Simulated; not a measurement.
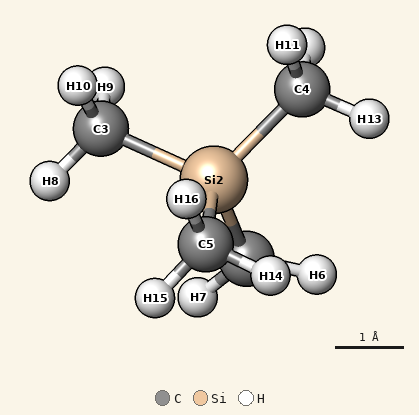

**Figure 1.** The structure as given in the input (ball-and-stick view, seen at a tilt; atoms are numbered from 1 in the order of the input). Bond lengths as drawn: C–H 1.09 Å and C–Si 1.85 to 1.88 Å.

**C₄H₁₁Si: geometry relaxation**

- system: C₄H₁₁Si, multiplicity 2
- method: UKS PBE0-D4/def2-TZVP

Figures and captions count atoms from 1; the log counts them from 0 in places.

Input file
```yaml
crystal:
  periodic: [false, false, false]
  atoms:
    - {symbol: C, position_ang: [-1.686685, -0.216406, 0.306490]}
    - {symbol: Si, position_ang: [-0.079013, -0.891264, -0.323785]}
    - {symbol: C, position_ang: [1.171209, -0.910284, 1.070646]}
    - {symbol: C, position_ang: [0.528173, 0.178643, -1.736157]}
    - {symbol: C, position_ang: [-0.347200, -2.646018, -0.943591]}
    - {symbol: H, position_ang: [-2.409203, 0.286125, -0.332072]}
    - {symbol: H, position_ang: [-2.024613, -0.350519, 1.331242]}
    - {symbol: H, position_ang: [0.800225, -1.479424, 1.927408]}
    - {symbol: H, position_ang: [1.399121, 0.104914, 1.403942]}
    - {symbol: H, position_ang: [2.106908, -1.372775, 0.744275]}
    - {symbol: H, position_ang: [1.437246, -0.241367, -2.175634]}
    - {symbol: H, position_ang: [0.760951, 1.187980, -1.388771]}
    - {symbol: H, position_ang: [-0.221491, 0.251001, -2.528846]}
    - {symbol: H, position_ang: [-1.079035, -2.671594, -1.754831]}
    - {symbol: H, position_ang: [-0.709434, -3.297084, -0.144072]}
    - {symbol: H, position_ang: [0.590291, -3.064892, -1.321403]}
basis:
  gaussian: {orbitals: def2-TZVP}
magnetization: {spin_polarized: true, initial_magnetization: 1}
hamiltonian: {xc: pbe0, dispersion: d4}
relax: {f_tol: 0.005, max_steps: 200}
```

Run on 4 CPU threads, shared host.

Command:
```bash
dft run in.yaml --threads 4 --pin off --events-out ev --progress --plain --max-ram 46080MiB --backend cuda --devices 0, --max-vram 37GiB
```

Output
```
Functional definition: PBE0
  name "PBE0"
  cite "Adamo & Barone, J. Chem. Phys. 110, 6158 (1999) doi:10.1063/1.478522"
  cite "Perdew, Burke & Ernzerhof, Phys. Rev. Lett. 77, 3865 (1996) doi:10.1103/PhysRevLett.77.3865"
  parent pbe
  parameter a = 0.25
  parameter kappa = 0.804
  parameter beta = 0.06672455060314922
  exchange = (1 - a)*pbe_x(kappa = kappa, mu = beta*pi^2/3) + a*exact_x
  correlation = pbe_c(beta = beta)
1472 factors; their error is unknown
mean field evaluation 1: about -12183.1525 eV, gradient 5.8e1 eV
mean field evaluation 2: about -12180.8337 eV, gradient 5.7e1 eV
mean field evaluation 4: about -12197.8589 eV, gradient 2.1e0 eV
mean field evaluation 8: about -12197.8827 eV, gradient 1.3e-1 eV
mean field evaluation 16: about -12197.9004 eV, gradient 2.6e-4 eV
mean field -12197.90037659 eV, -448.2645708057 hartree, gradient 1.3e-5 eV, S^2 0.754541; 0 other end points of the search recorded, 0 dependent functions left out
the calculation of the forces begins
reference -12197.90041268 eV, -448.2645721321 hartree; 25, 24 occupied and 202, 203 virtual orbitals, 1472 factors
relax step   1: F+E_penalty+E_count = -12198.18937166 eV  Δ(F+E_penalty+E_count) = +0.000e0 eV  max|allowed force component| = 1.827e-1 eV/Å  Δτ_max = 0.0000 Å  (32 SCF iters, accepted)
these checks for a lower state are left out or cut short: starts, cluster_reference, orbital_swaps, neighbouring_geometries, increment
1472 factors; their error is unknown
mean field -12197.90179309 eV, -448.2646228614 hartree, gradient 2.1e-5 eV, S^2 0.754543; 0 other end points of the search recorded, 0 dependent functions left out
the calculation of the forces begins
reference -12197.90182917 eV, -448.2646241871 hartree; 25, 24 occupied and 202, 203 virtual orbitals, 1472 factors
relax step   2: F+E_penalty+E_count = -12198.19074071 eV  Δ(F+E_penalty+E_count) = -1.369e-3 eV  max|allowed force component| = 4.902e-2 eV/Å  Δτ_max = 0.0296 Å  (33 SCF iters, accepted)
these checks for a lower state are left out or cut short: starts, cluster_reference, orbital_swaps, neighbouring_geometries, increment
1472 factors; their error is unknown
mean field evaluation 32: about -12197.9023 eV, gradient 9.8e-6 eV
mean field -12197.90226013 eV, -448.2646400246 hartree, gradient 9.8e-6 eV, S^2 0.754534; 0 other end points of the search recorded, 0 dependent functions left out
the calculation of the forces begins
reference -12197.90229620 eV, -448.2646413503 hartree; 25, 24 occupied and 202, 203 virtual orbitals, 1472 factors
relax step   3: F+E_penalty+E_count = -12198.19120449 eV  Δ(F+E_penalty+E_count) = -4.638e-4 eV  max|allowed force component| = 1.701e-2 eV/Å  Δτ_max = 0.0083 Å  (34 SCF iters, accepted)
these checks for a lower state are left out or cut short: starts, cluster_reference, orbital_swaps, neighbouring_geometries, increment
1472 factors; their error is unknown
mean field -12197.90247973 eV, -448.2646480948 hartree, gradient 1.1e-5 eV, S^2 0.754527; 0 other end points of the search recorded, 0 dependent functions left out
the calculation of the forces begins
reference -12197.90251579 eV, -448.2646494200 hartree; 25, 24 occupied and 202, 203 virtual orbitals, 1472 factors
relax step   4: F+E_penalty+E_count = -12198.19144778 eV  Δ(F+E_penalty+E_count) = -2.433e-4 eV  max|allowed force component| = 1.717e-2 eV/Å  Δτ_max = 0.0266 Å  (31 SCF iters, accepted)
these checks for a lower state are left out or cut short: starts, cluster_reference, orbital_swaps, neighbouring_geometries, increment
1472 factors; their error is unknown
mean field -12197.90250500 eV, -448.2646490234 hartree, gradient 1.7e-5 eV, S^2 0.754530; 0 other end points of the search recorded, 0 dependent functions left out
the calculation of the forces begins
reference -12197.90254106 eV, -448.2646503486 hartree; 25, 24 occupied and 202, 203 virtual orbitals, 1472 factors
relax step   5: F+E_penalty+E_count = -12198.19147647 eV  Δ(F+E_penalty+E_count) = -2.869e-5 eV  max|allowed force component| = 3.600e-3 eV/Å  Δτ_max = 0.0027 Å  (25 SCF iters, accepted)
1472 factors; their error is unknown
mean field evaluation 64: about -12197.9025 eV, gradient 2.7e-4 eV
```

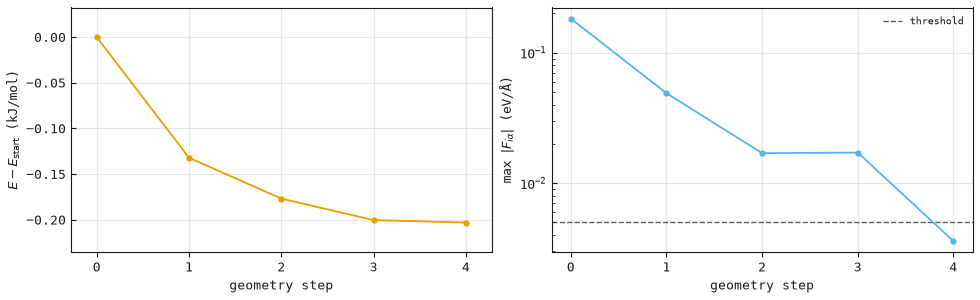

**Figure 2.** Progress of the relaxation, step by step (the first geometry is step 0 here and step 1 in the log).

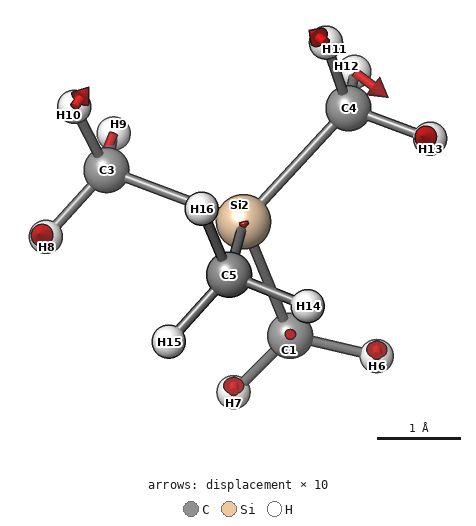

**Figure 3.** The starting structure with the displacements as red arrows, magnified 10 times (ball-and-stick view, seen at a tilt). The two geometries are laid on each other by the best rigid fit. After 4 geometry steps the energy has fallen by 0.20 kJ/mol. Largest force component: 0.18 eV/Å at the start, 0.0036 eV/Å at the end. The atom that moves furthest after the best rigid fit is H12 (0.053 Å). By element the largest moves are H 0.053 Å, C 0.011 Å, Si 0.009 Å. (Atoms are counted from 1 in the order of the input.)

```
mean field -12197.90250500 eV, -448.2646490234 hartree, gradient 1.8e-5 eV, S^2 0.754530; 1 other end points of the search recorded, 0 dependent functions left out
the calculation of the forces begins
reference -12197.90254106 eV, -448.2646503486 hartree; 25, 24 occupied and 202, 203 virtual orbitals, 1472 factors
Total energy: -12198.19151253 eV, -448.2752698544 hartree
Atom 0 at    -1.683819    -0.206409     0.309739 Å, force     0.000140    -0.000441    -0.000262 eV/Å
Atom 1 at    -0.087141    -0.894321    -0.323150 Å, force     0.001216     0.000690    -0.000012 eV/Å
Atom 2 at     1.169126    -0.917105     1.068405 Å, force    -0.000389     0.000739    -0.000466 eV/Å
Atom 3 at     0.526040     0.171945    -1.738213 Å, force    -0.000060     0.000202     0.000907 eV/Å
Atom 4 at    -0.346390    -2.648844    -0.944852 Å, force    -0.003600    -0.000845     0.000483 eV/Å
Atom 5 at    -2.395853     0.316637    -0.323235 Å, force     0.000475     0.000016    -0.000275 eV/Å
Atom 6 at    -2.011366    -0.320478     1.339738 Å, force     0.000527    -0.000127     0.000051 eV/Å
Atom 7 at     0.813623    -1.520910     1.907772 Å, force     0.000448    -0.000364     0.001004 eV/Å
Atom 8 at     1.365857     0.091412     1.440725 Å, force     0.000489    -0.001761    -0.000281 eV/Å
Atom 9 at     2.118206    -1.342676     0.730784 Å, force    -0.000959     0.001190     0.000716 eV/Å
Atom 10 at     1.457780    -0.224886    -2.150832 Å, force    -0.000995     0.001240     0.000686 eV/Å
Atom 11 at     0.713184     1.197196    -1.409184 Å, force     0.000282    -0.001488    -0.001155 eV/Å
Atom 12 at    -0.207579     0.208439    -2.548135 Å, force    -0.000017     0.000462    -0.001054 eV/Å
Atom 13 at    -1.077805    -2.675805    -1.756454 Å, force    -0.000025    -0.000094     0.000791 eV/Å
Atom 14 at    -0.708300    -3.301059    -0.146092 Å, force    -0.000362     0.000413    -0.000545 eV/Å
Atom 15 at     0.591887    -3.066099    -1.322176 Å, force     0.002829     0.000168    -0.000587 eV/Å
Dipole moment:     0.008256    -0.010076    -0.005779 e Å
```

Trajectory as extended XYZ (Å, eV, eV/Å), 5 frames, from step=1 to step=5
```
16
Properties=species:S:1:pos:R:3:forces:R:3 step=1 energy=-12198.18937
C    -1.6867   -0.2164    0.3065    0.0322  -0.0257  -0.0171
Si   -0.0790   -0.8913   -0.3238   -0.1827  -0.0129   0.0358
C     1.1712   -0.9103    1.0706    0.0421  -0.0186  -0.0409
C     0.5282    0.1786   -1.7362    0.0516  -0.0346  -0.0006
C    -0.3472   -2.6460   -0.9436    0.0422   0.0075  -0.0066
H    -2.4092    0.2861   -0.3321    0.0183   0.0057   0.0093
H    -2.0246   -0.3505    1.3312    0.0139   0.0130  -0.0095
H     0.8002   -1.4794    1.9274    0.0013   0.0259  -0.0013
H     1.3991    0.1049    1.4039   -0.0094  -0.0031   0.0414
H     2.1069   -1.3728    0.7443    0.0078  -0.0010   0.0069
H     1.4372   -0.2414   -2.1756    0.0044   0.0047  -0.0082
H     0.7610    1.1880   -1.3888   -0.0252   0.0235  -0.0257
H    -0.2215    0.2510   -2.5288    0.0055   0.0188   0.0172
H    -1.0790   -2.6716   -1.7548    0.0001   0.0049   0.0038
H    -0.7094   -3.2971   -0.1441   -0.0007   0.0060   0.0006
H     0.5903   -3.0649   -1.3214   -0.0015  -0.0140  -0.0050
16
Properties=species:S:1:pos:R:3:forces:R:3 step=2 energy=-12198.19074
C    -1.6919   -0.2188    0.3068    0.0278   0.0410   0.0090
Si   -0.0875   -0.8961   -0.3237   -0.0490  -0.0270   0.0007
C     1.1677   -0.9133    1.0676    0.0154  -0.0020  -0.0011
C     0.5256    0.1740   -1.7347    0.0142  -0.0001  -0.0063
C    -0.3417   -2.6515   -0.9469    0.0120   0.0090   0.0006
H    -2.4003    0.3132   -0.3240    0.0128  -0.0240   0.0079
H    -2.0156   -0.3238    1.3397    0.0051  -0.0113  -0.0255
H     0.8018   -1.4922    1.9198    0.0022   0.0018   0.0084
H     1.3837    0.1000    1.4154   -0.0048  -0.0041   0.0139
H     2.1089   -1.3633    0.7392   -0.0081   0.0036  -0.0008
H     1.4426   -0.2370   -2.1668   -0.0067   0.0011   0.0061
H     0.7414    1.1896   -1.3936   -0.0105   0.0050  -0.0100
H    -0.2190    0.2367   -2.5327   -0.0008   0.0071  -0.0053
H    -1.0726   -2.6788   -1.7588   -0.0030  -0.0025  -0.0004
H    -0.7031   -3.3041   -0.1484   -0.0030  -0.0025  -0.0001
H     0.5975   -3.0676   -1.3240   -0.0038   0.0048   0.0028
16
Properties=species:S:1:pos:R:3:forces:R:3 step=3 energy=-12198.19120
C    -1.6875   -0.2118    0.3085   -0.0065   0.0075   0.0042
Si   -0.0879   -0.8955   -0.3234   -0.0004  -0.0016  -0.0005
C     1.1681   -0.9144    1.0681    0.0089   0.0005   0.0006
C     0.5256    0.1736   -1.7359    0.0081   0.0021  -0.0034
C    -0.3424   -2.6506   -0.9464   -0.0043   0.0052   0.0029
H    -2.4003    0.3112   -0.3246    0.0135  -0.0102   0.0081
H    -2.0156   -0.3257    1.3389    0.0077  -0.0006  -0.0170
H     0.8041   -1.4976    1.9181    0.0002  -0.0047   0.0049
H     1.3807    0.0975    1.4223   -0.0035  -0.0036   0.0025
H     2.1107   -1.3601    0.7378   -0.0063   0.0040   0.0003
H     1.4453   -0.2350   -2.1643   -0.0055   0.0024   0.0049
H     0.7355    1.1918   -1.3986   -0.0048  -0.0018  -0.0027
H    -0.2170    0.2317   -2.5360   -0.0023  -0.0003  -0.0063
H    -1.0737   -2.6777   -1.7580   -0.0015  -0.0030  -0.0017
H    -0.7043   -3.3029   -0.1478   -0.0012  -0.0035  -0.0002
H     0.5964   -3.0673   -1.3236   -0.0020   0.0075   0.0034
16
Properties=species:S:1:pos:R:3:forces:R:3 step=4 energy=-12198.19145
C    -1.6831   -0.2069    0.3094    0.0172  -0.0039  -0.0053
Si   -0.0860   -0.8939   -0.3232   -0.0112  -0.0070  -0.0001
C     1.1689   -0.9173    1.0693    0.0008  -0.0061   0.0092
C     0.5255    0.1724   -1.7389   -0.0037   0.0015  -0.0106
C    -0.3462   -2.6486   -0.9448    0.0086   0.0049   0.0000
H    -2.3947    0.3157   -0.3237   -0.0118   0.0079  -0.0085
H    -2.0102   -0.3211    1.3390   -0.0063  -0.0012   0.0152
H     0.8118   -1.5207    1.9089    0.0043   0.0081  -0.0115
H     1.3669    0.0909    1.4416   -0.0019   0.0009   0.0009
H     2.1181   -1.3439    0.7332    0.0003  -0.0016  -0.0008
H     1.4565   -0.2242   -2.1532    0.0002  -0.0016  -0.0007
H     0.7137    1.1975   -1.4105   -0.0020   0.0009   0.0008
H    -0.2096    0.2091   -2.5481    0.0096  -0.0007   0.0113
H    -1.0780   -2.6756   -1.7558   -0.0008   0.0019  -0.0066
H    -0.7086   -3.3005   -0.1463    0.0022  -0.0029   0.0058
H     0.5924   -3.0657   -1.3222   -0.0055  -0.0010   0.0009
16
Properties=species:S:1:pos:R:3:forces:R:3 step=5 energy=-12198.19148
C    -1.6838   -0.2064    0.3097    0.0001  -0.0004  -0.0003
Si   -0.0871   -0.8943   -0.3231    0.0012   0.0007   0.0000
C     1.1691   -0.9171    1.0684   -0.0004   0.0007  -0.0005
C     0.5260    0.1719   -1.7382   -0.0001   0.0002   0.0009
C    -0.3464   -2.6488   -0.9449   -0.0036  -0.0008   0.0005
H    -2.3959    0.3166   -0.3232    0.0005   0.0000  -0.0003
H    -2.0114   -0.3205    1.3397    0.0005  -0.0001   0.0001
H     0.8136   -1.5209    1.9078    0.0004  -0.0004   0.0010
H     1.3659    0.0914    1.4407    0.0005  -0.0018  -0.0003
H     2.1182   -1.3427    0.7308   -0.0010   0.0012   0.0007
H     1.4578   -0.2249   -2.1508   -0.0010   0.0012   0.0007
H     0.7132    1.1972   -1.4092    0.0003  -0.0015  -0.0012
H    -0.2076    0.2084   -2.5481    0.0000   0.0005  -0.0011
H    -1.0778   -2.6758   -1.7565    0.0000  -0.0001   0.0008
H    -0.7083   -3.3011   -0.1461   -0.0004   0.0004  -0.0005
H     0.5919   -3.0661   -1.3222    0.0028   0.0002  -0.0006
```

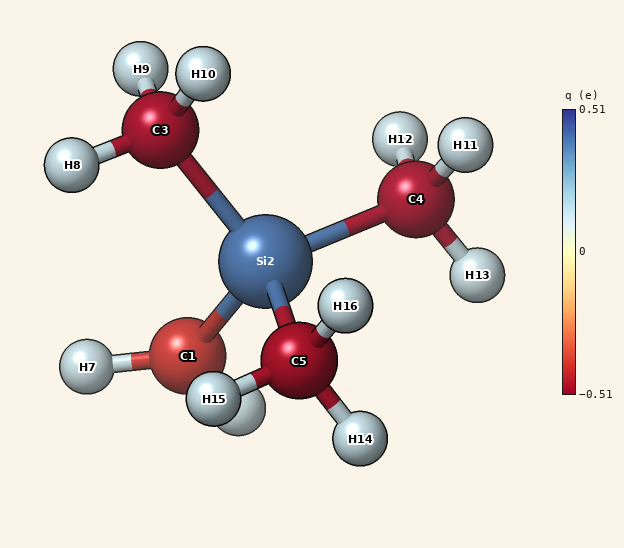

**Figure 4.** Mulliken charges, as the colour of each atom (ball-and-stick view, seen at a tilt; atoms are numbered from 1 in the order of the input; Mulliken charges depend strongly on the basis). By element: C −0.49 to −0.42, Si +0.41 and H +0.13 to +0.14 e.

Key numbers

| quantity | value |
| --- | --- |
| outcome | converged |
| total energy | −12198.1915 eV |
| mean-field energy | −12197.9025 eV |
| dispersion energy | −0.2890 eV |
| ⟨S²⟩ | 0.755 |
| SCF solution under orbital rotations | stable |
| largest force (length of the vector) at the end | 0.004 eV/Å |
| dipole moment | 0.07 D |
| wall time | 8 s (CPU time 12 s) |
| peak memory | 1 GiB |

Hardware: one NVIDIA H100 GPU, with 4 threads of AMD EPYC 7R13. The machine and GPU were shared, and the program was a development build.
